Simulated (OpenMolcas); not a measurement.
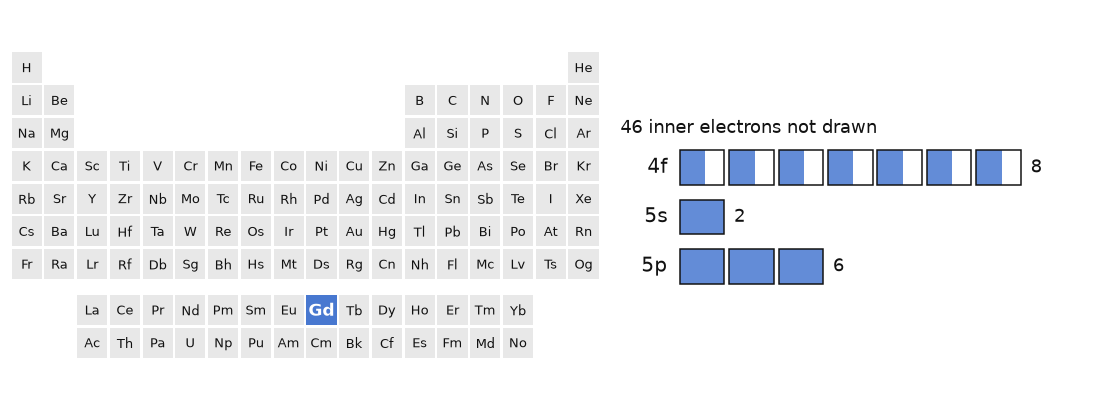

Left, the place of gadolinium in the periodic table; right, the outer shells of the leading configuration of the lowest level: a box for each of the 2l + 1 orbitals, shaded by the share of the shell that is filled, with the electron count at the right.

Gd²⁺: multiconfigurational calculation (part 1 of 2)

System: Gd²⁺.
Method: state-averaged CASSCF, active space 8 electrons in the shell 4f, basis ANO-R0, X2C scalar Hamiltonian, spin-orbit coupling by RASSI with atomic mean-field integrals (OpenMolcas).

## The input
```
&GATEWAY
Coord
1

Gd 0.0 0.0 0.0
Basis=ANO-R0
Group=XYZ
NoMove
AngMom=0.0 0.0 0.0
AMFI
&SEWARD
&RASSCF
FileOrb=start.orb
Symmetry=1
Spin=7
nActEl=8 0 0
Inactive=15 12
Ras2=0 7
CIRoot=7 7 1
SDav=7
CIMx=300
Iter=120 100
PrWF=0.3
OrbListing=Nothing
MaxOrb=0
Atom
>>> COPY $Project.JobIph JOB001
&RASSCF
FileOrb=start.orb
Symmetry=1
Spin=5
nActEl=8 0 0
Inactive=15 12
Ras2=0 7
CIRoot=132 132 1
SDav=140
CIMx=300
Iter=120 100
PrWF=0.3
OrbListing=Nothing
MaxOrb=0
Atom
CIOnly
>>> COPY $Project.JobIph JOB002
&RASSCF
FileOrb=start.orb
Symmetry=1
Spin=3
nActEl=8 0 0
Inactive=15 12
Ras2=0 7
CIRoot=132 132 1
SDav=588
CIMx=300
Iter=120 100
PrWF=0.3
OrbListing=Nothing
MaxOrb=0
Atom
CIOnly
>>> COPY $Project.JobIph JOB003
&RASSCF
FileOrb=start.orb
Symmetry=1
Spin=1
nActEl=8 0 0
Inactive=15 12
Ras2=0 7
CIRoot=132 132 1
SDav=490
CIMx=300
Iter=120 100
PrWF=0.3
OrbListing=Nothing
MaxOrb=0
Atom
CIOnly
>>> COPY $Project.JobIph JOB004
&RASSI
NrOfJobIphs=3 7 77 3
1 2 3 4 5 6 7
1 2 3 4 5 6 7 8 9 10 11 12 13 14 15 16 17 18 19 20 21 22 23 24 25 26 27
28 29 30 31 32 33 34 35 36 37 38 39 40 41 42 43 44 45 46 47 48 49 50 51
52 53 54 55 56 57 58 59 60 61 62 63 64 65 66 67 68 69 70 71 72 73 74 75
76 77
1 2 3
IphNames
JOB001
JOB002
JOB003
EJob
SpinOrbit
DIPRint=1.0
SOCoupling=1000.0
Subsets=2
MEES
Property=10
'ANGMOM' 1 'ANGMOM' 2 'ANGMOM' 3 'MLTPL  1' 1 'MLTPL  1' 2 'MLTPL  1' 3
'AMFI' 1 'AMFI' 2 'AMFI' 3 'MLTPL  2' 6
SOProperty=3
'ANGMOM' 1 'ANGMOM' 2 'ANGMOM' 3
```

The file start.orb holds starting orbitals from an earlier step. A driver script formed the levels outside the program, from RASSI's spin-orbit matrix and the active-space energies, averaged over the components of each term or state.

Run as:
```bash
OMP_NUM_THREADS=1 MOLCAS_MEM=2252 MOLCAS_PROJECT=a pymolcas a.inp > a.log  # once for each step of the input, in one work folder
```

## Output (extracts)
```
--- SEWARD ---
Basis set label: GD.ANO-R...6S4P3D1F.

      Electronic valence basis set:
      ------------------
      Associated Effective Charge  64.000000 au
      Associated Actual Charge     64.000000 au
      Nuclear Model: Finite nucleus - Gaussian distribution
        Gaussian exponent, Xi/bohr**(-2):  1.62159E+08

      Shell  nPrim  nBasis  Cartesian Spherical Contaminant
         s      25       6        X
         p      19       4        X
         d      14       3                 X
         f      10       1                 X
                  Relativistic X2C integrals
                  Atomic mean-field integrals
--- RASSCF ---
Wave function specifications:
      -----------------------------

      Number of closed shell electrons          54
      Number of electrons in active shells       8
      Max number of holes in RAS1 space          0
      Max nr of electrons in RAS3 space          0
      Number of inactive orbitals               27
      Number of active orbitals                  7
      Number of secondary orbitals               6
      Spin quantum number                      3.0
      State symmetry                             1
Orbital specifications:
      -----------------------

      Symmetry species                           1   2
                                                ag  au
      Frozen orbitals                            0   0
      Inactive orbitals                         15  12
      Active orbitals                            0   7
      RAS1 orbitals                              0   0
      RAS2 orbitals                              0   7
      RAS3 orbitals                              0   0
      Secondary orbitals                         6   0
      Deleted orbitals                           0   0
      Number of basis functions                 21  19
      Number of CSFs                             7
      Number of root(s) required                 7
      Iter CI   SX   CI       RASSCF       Energy    max ROT     max BLB   max BLB  Level Ln srch  Step   QN
          iter iter root      energy       change     param      element    value   shift minimum  type update
 Nr of preliminary CI iterations:   1
      Total energies have been shifted. Add               -11000.00 au
        1   1    7    0  -265.94244983    0.00E+00  -1.81E-02   10  17 1 -1.51E-01*  0.00   0.00    SX    NO
        2   1    6    0  -265.95410968   -1.17E-02*  1.27E-03   15  16 1 -5.21E-03*  0.00   0.00    SX    NO
        3   1    4    0  -265.95412248   -1.28E-05*  1.28E-04   15  16 1 -5.24E-04*  0.00   0.00    SX    NO
        4   1    3    0  -265.95412256   -7.57E-08* -1.52E-05   15  16 1 -6.20E-05   0.00   0.00    SX    NO
        5   1    3    0  -265.95412256   -1.07E-09   2.13E-06   15  16 1 -7.64E-06   0.00   1.15    QN   YES
      Convergence after  5 iterations
        6   1    3    0  -265.95412256   -1.82E-11   2.13E-06    3  16 1  2.14E-07   0.00   1.15    QN   YES
      Natural orbitals and occupation numbers for root  1
      sym 2:   1.000000   2.000000   1.000000   1.000000   1.000000   1.000000   1.000000
      Natural orbitals and occupation numbers for root  2
      sym 2:   1.000000   1.000000   1.000000   1.000000   1.000000   1.000000   2.000000
      Natural orbitals and occupation numbers for root  3
      sym 2:   1.000000   1.000000   1.000000   1.000000   2.000000   1.000000   1.000000
::    RASSCF root number  1 Total energy: -11265.95412256
::    RASSCF root number  2 Total energy: -11265.95412256
::    RASSCF root number  3 Total energy: -11265.95412256
::    RASSCF root number  4 Total energy: -11265.95412256
::    RASSCF root number  5 Total energy: -11265.95412256
::    RASSCF root number  6 Total energy: -11265.95412256
::    RASSCF root number  7 Total energy: -11265.95412256
--- RASSCF ---
Wave function specifications:
      -----------------------------

      Number of closed shell electrons          54
      Number of electrons in active shells       8
      Max number of holes in RAS1 space          0
      Max nr of electrons in RAS3 space          0
      Number of inactive orbitals               27
      Number of active orbitals                  7
      Number of secondary orbitals               6
      Spin quantum number                      2.0
      State symmetry                             1
Orbital specifications:
      -----------------------

      Symmetry species                           1   2
                                                ag  au
      Frozen orbitals                            0   0
      Inactive orbitals                         15  12
      Active orbitals                            0   7
      RAS1 orbitals                              0   0
      RAS2 orbitals                              0   7
      RAS3 orbitals                              0   0
      Secondary orbitals                         6   0
      Deleted orbitals                           0   0
      Number of basis functions                 21  19
      Number of CSFs                           140
      Number of root(s) required               132
      Iter CI   SX   CI       RASSCF       Energy    max ROT     max BLB   max BLB  Level Ln srch  Step   QN
          iter iter root      energy       change     param      element    value   shift minimum  type update
 Nr of preliminary CI iterations:   1
        1   1    0    0-11265.73483237    0.00E+00   0.00E+00   13  20 1 -6.47E-05   0.00   0.00    SX    NO
      Natural orbitals and occupation numbers for root  1
      sym 2:   1.090203   1.222471   1.075324   1.091248   1.222524   1.180382   1.117848
      Natural orbitals and occupation numbers for root  2
      sym 2:   1.074827   1.180382   1.222048   1.095814   1.085841   1.118530   1.222559
      Natural orbitals and occupation numbers for root  3
      sym 2:   1.101491   1.221126   1.222184   1.180382   1.120690   1.080845   1.073282
::    RASSCF root number  1 Total energy: -11265.83957896
::    RASSCF root number  2 Total energy: -11265.83957896
::    RASSCF root number  3 Total energy: -11265.83957896
::    RASSCF root number  4 Total energy: -11265.83957896
::    RASSCF root number  5 Total energy: -11265.83957896
::    RASSCF root number  6 Total energy: -11265.82312343
::    RASSCF root number  7 Total energy: -11265.82312343
::    RASSCF root number  8 Total energy: -11265.82312343
::    RASSCF root number  9 Total energy: -11265.82312343
::    RASSCF root number 10 Total energy: -11265.82312343
::    RASSCF root number 11 Total energy: -11265.82312343
::    RASSCF root number 12 Total energy: -11265.82312343
::    RASSCF root number 13 Total energy: -11265.82312343
::    RASSCF root number 14 Total energy: -11265.82312343
::    RASSCF root number 15 Total energy: -11265.82312343
::    RASSCF root number 16 Total energy: -11265.82312343
::    RASSCF root number 17 Total energy: -11265.82312343
::    RASSCF root number 18 Total energy: -11265.82312343
::    RASSCF root number 19 Total energy: -11265.82312343
::    RASSCF root number 20 Total energy: -11265.82312343
::    RASSCF root number 21 Total energy: -11265.82312343
::    RASSCF root number 22 Total energy: -11265.82312343
::    RASSCF root number 23 Total energy: -11265.81711268
::    RASSCF root number 24 Total energy: -11265.81711268
::    RASSCF root number 25 Total energy: -11265.81711268
::    RASSCF root number 26 Total energy: -11265.81711268
::    RASSCF root number 27 Total energy: -11265.81711268
::    RASSCF root number 28 Total energy: -11265.81711268
::    RASSCF root number 29 Total energy: -11265.81711268
::    RASSCF root number 30 Total energy: -11265.81711268
--- RASSCF ---
Wave function specifications:
      -----------------------------

      Number of closed shell electrons          54
      Number of electrons in active shells       8
      Max number of holes in RAS1 space          0
      Max nr of electrons in RAS3 space          0
      Number of inactive orbitals               27
      Number of active orbitals                  7
      Number of secondary orbitals               6
      Spin quantum number                      1.0
      State symmetry                             1
Orbital specifications:
      -----------------------

      Symmetry species                           1   2
                                                ag  au
      Frozen orbitals                            0   0
      Inactive orbitals                         15  12
      Active orbitals                            0   7
      RAS1 orbitals                              0   0
      RAS2 orbitals                              0   7
      RAS3 orbitals                              0   0
      Secondary orbitals                         6   0
      Deleted orbitals                           0   0
      Number of basis functions                 21  19
      Number of CSFs                           588
      Number of root(s) required               132
      Iter CI   SX   CI       RASSCF       Energy    max ROT     max BLB   max BLB  Level Ln srch  Step   QN
          iter iter root      energy       change     param      element    value   shift minimum  type update
 Nr of preliminary CI iterations:   1
        1   1    0    0-11265.72258919    0.00E+00   0.00E+00   10  21 1 -6.88E-06   0.00   0.00    SX    NO
      Natural orbitals and occupation numbers for root  1
      sym 2:   1.146468   1.136839   1.146468   1.142857   1.136839   1.142857   1.147672
      Natural orbitals and occupation numbers for root  2
      sym 2:   1.136839   1.147672   1.146468   1.136839   1.142857   1.142857   1.146468
      Natural orbitals and occupation numbers for root  3
      sym 2:   1.146468   1.136839   1.142857   1.146468   1.147672   1.142857   1.136839
::    RASSCF root number  1 Total energy: -11265.74285343
::    RASSCF root number  2 Total energy: -11265.74285343
::    RASSCF root number  3 Total energy: -11265.74285343
::    RASSCF root number  4 Total energy: -11265.73723021
::    RASSCF root number  5 Total energy: -11265.73723021
::    RASSCF root number  6 Total energy: -11265.73723021
::    RASSCF root number  7 Total energy: -11265.73723021
::    RASSCF root number  8 Total energy: -11265.73723021
::    RASSCF root number  9 Total energy: -11265.73723021
::    RASSCF root number 10 Total energy: -11265.73723021
::    RASSCF root number 11 Total energy: -11265.73723021
::    RASSCF root number 12 Total energy: -11265.73723021
::    RASSCF root number 13 Total energy: -11265.73723021
::    RASSCF root number 14 Total energy: -11265.73723021
::    RASSCF root number 15 Total energy: -11265.73723021
::    RASSCF root number 16 Total energy: -11265.73723021
::    RASSCF root number 17 Total energy: -11265.73723021
::    RASSCF root number 18 Total energy: -11265.73723021
::    RASSCF root number 19 Total energy: -11265.73723021
::    RASSCF root number 20 Total energy: -11265.73723021
::    RASSCF root number 21 Total energy: -11265.73723021
::    RASSCF root number 22 Total energy: -11265.73723021
::    RASSCF root number 23 Total energy: -11265.73723021
::    RASSCF root number 24 Total energy: -11265.73723021
::    RASSCF root number 25 Total energy: -11265.73723021
::    RASSCF root number 26 Total energy: -11265.73723021
::    RASSCF root number 27 Total energy: -11265.73271473
::    RASSCF root number 28 Total energy: -11265.73271473
::    RASSCF root number 29 Total energy: -11265.73271473
::    RASSCF root number 30 Total energy: -11265.73271473
--- RASSCF ---
Wave function specifications:
      -----------------------------

      Number of closed shell electrons          54
      Number of electrons in active shells       8
      Max number of holes in RAS1 space          0
      Max nr of electrons in RAS3 space          0
      Number of inactive orbitals               27
      Number of active orbitals                  7
      Number of secondary orbitals               6
      Spin quantum number                      0.0
      State symmetry                             1
Orbital specifications:
      -----------------------

      Symmetry species                           1   2
                                                ag  au
      Frozen orbitals                            0   0
      Inactive orbitals                         15  12
      Active orbitals                            0   7
      RAS1 orbitals                              0   0
      RAS2 orbitals                              0   7
      RAS3 orbitals                              0   0
      Secondary orbitals                         6   0
      Deleted orbitals                           0   0
      Number of basis functions                 21  19
      Number of CSFs                           490
      Number of root(s) required               132
      Iter CI   SX   CI       RASSCF       Energy    max ROT     max BLB   max BLB  Level Ln srch  Step   QN
          iter iter root      energy       change     param      element    value   shift minimum  type update
 Nr of preliminary CI iterations:   1
        1   1    0    0-11265.67200449    0.00E+00   0.00E+00   10  19 1  9.70E-06   0.00   0.00    SX    NO
      Natural orbitals and occupation numbers for root  1
      sym 2:   1.142857   1.142857   1.142857   1.142857   1.142857   1.142857   1.142857
      Natural orbitals and occupation numbers for root  2
      sym 2:   0.909784   1.405535   1.265982   1.191576   1.011191   1.141419   1.074514
      Natural orbitals and occupation numbers for root  3
      sym 2:   1.478281   1.307944   0.870241   0.999795   1.062951   1.187868   1.092919
::    RASSCF root number  1 Total energy: -11265.69918269
::    RASSCF root number  2 Total energy: -11265.69480214
::    RASSCF root number  3 Total energy: -11265.69480214
::    RASSCF root number  4 Total energy: -11265.69480214
::    RASSCF root number  5 Total energy: -11265.69480214
::    RASSCF root number  6 Total energy: -11265.69480214
::    RASSCF root number  7 Total energy: -11265.69480214
::    RASSCF root number  8 Total energy: -11265.69480214
::    RASSCF root number  9 Total energy: -11265.69480214
::    RASSCF root number 10 Total energy: -11265.69480214
::    RASSCF root number 11 Total energy: -11265.69480214
::    RASSCF root number 12 Total energy: -11265.69480214
::    RASSCF root number 13 Total energy: -11265.69480214
::    RASSCF root number 14 Total energy: -11265.69480214
::    RASSCF root number 15 Total energy: -11265.69480214
::    RASSCF root number 16 Total energy: -11265.69480214
::    RASSCF root number 17 Total energy: -11265.69480214
::    RASSCF root number 18 Total energy: -11265.69480214
::    RASSCF root number 19 Total energy: -11265.69480214
::    RASSCF root number 20 Total energy: -11265.69480214
::    RASSCF root number 21 Total energy: -11265.69480214
::    RASSCF root number 22 Total energy: -11265.69480214
::    RASSCF root number 23 Total energy: -11265.69480214
::    RASSCF root number 24 Total energy: -11265.69480214
::    RASSCF root number 25 Total energy: -11265.69480214
::    RASSCF root number 26 Total energy: -11265.69480214
::    RASSCF root number 27 Total energy: -11265.68848187
::    RASSCF root number 28 Total energy: -11265.68848187
::    RASSCF root number 29 Total energy: -11265.68848187
::    RASSCF root number 30 Total energy: -11265.68848187
```

(Continued in part 2.) Outcome of the run: converged.

Cost: the OpenMolcas run behind this took 58 s (wall time) on one thread of Arm Neoverse V1. The host was shared, so the time is rough.
